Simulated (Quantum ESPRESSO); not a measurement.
# RbH: infrared lines

RbH in the cubic space group Fm3̄m; a = 5.786 Å. The modes were computed with LDA in Quantum ESPRESSO (a plane-wave cutoff of 1007 eV and 6 × 6 × 6 k-points), at the computed lattice constants. Each line is drawn with a width of 12 cm⁻¹, chosen for the plot; the lines are those of transverse modes, and the longitudinal ones of polar modes lie higher.

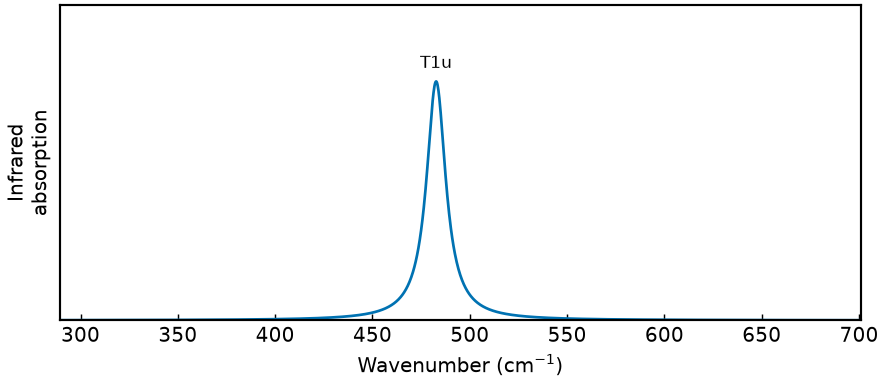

With two atoms in the primitive cell there are 3 optical modes. The two transverse ones lie at 482.7 cm⁻¹; the longitudinal one is lifted by its electric field.

Measured cost of this study's runs, whether or not they are used above (LDA, RbH, 2 atoms, k-mesh 6×6×6, cutoff 74 Ry), on shared hosts:

| program | run | hardware | wall time |
| --- | --- | --- | --- |
| Quantum ESPRESSO's pw.x | SCF | 4 MPI ranks of Arm Neoverse V1 | 3.1 s |
| Quantum ESPRESSO's ph.x | phonons by linear response | 4 MPI ranks of Arm Neoverse V1 | 34 s |
| Quantum ESPRESSO's dynmat.x | zone-centre modes, IR and Raman | 1 thread of Arm Neoverse V1 | 0.47 s |

Each time is that of one step. Some steps read the files of earlier runs, which need not all be listed here.

[This study's Quantum ESPRESSO runs used version 7.5.]
